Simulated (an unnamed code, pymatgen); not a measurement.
# The cell of ThTi₂O₆ by three functionals, against the measured one

Thorutite (ThTi₂O₆), monoclinic, space group C2/m (No. 12), with a = 9.814 Å, b = 3.823 Å, c = 7.031 Å and β = 118.8°, as measured (doi:10.1007/s002690050200). The cell and the atoms were relaxed at zero pressure with three functionals in the unnamed code.

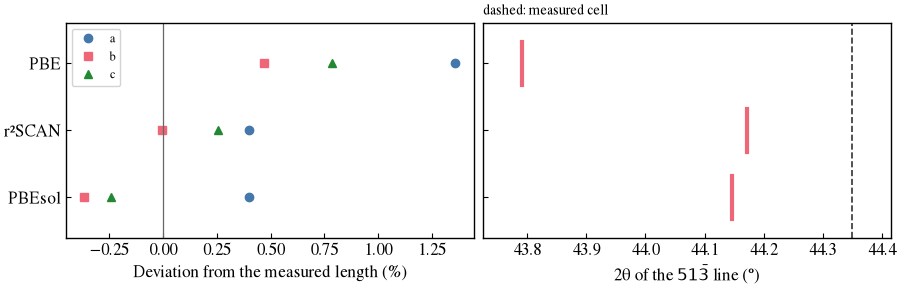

r²SCAN comes closest to the measured volume (+0.4 %); PBEsol gives the smallest cell (−1.1 %) and PBE the largest (+2.2 %). In a powder pattern that matters: with X-rays of 1.2398 Å the (513̄) line stands at 44.35° for the measured cell and between 43.79° and 44.17° for the computed ones. The computed cells leave out thermal expansion and zero-point motion, which usually make a real cell slightly larger; the temperature of the measurement isn't recorded.

| functional | a (Å) | b (Å) | c (Å) | volume (%) |
| --- | --- | --- | --- | --- |
| measured | 9.814 | 3.823 | 7.031 |  |
| PBEsol | 9.853 | 3.809 | 7.014 | −1.1 |
| r²SCAN | 9.853 | 3.823 | 7.049 | +0.4 |
| PBE | 9.947 | 3.841 | 7.087 | +2.2 |

What the underlying runs cost (ThTi2O6), all on 4 threads of Arm Neoverse N1, shared host:

| program | run | level | atoms | k-mesh | cutoff | wall time |
| --- | --- | --- | --- | --- | --- | --- |
| pymatgen | X-ray powder pattern | – | – | – | – | 2.6 s |
| unnamed code | cell relaxation | PBEsol | 9 | 8×8×5 | 420 eV | 3.5 min |
| unnamed code | cell relaxation | r2SCAN | 9 | 8×8×5 | 500 eV | 3.9 min |
| unnamed code | cell relaxation | PBE | 9 | 8×8×5 | 420 eV | 2.7 min |
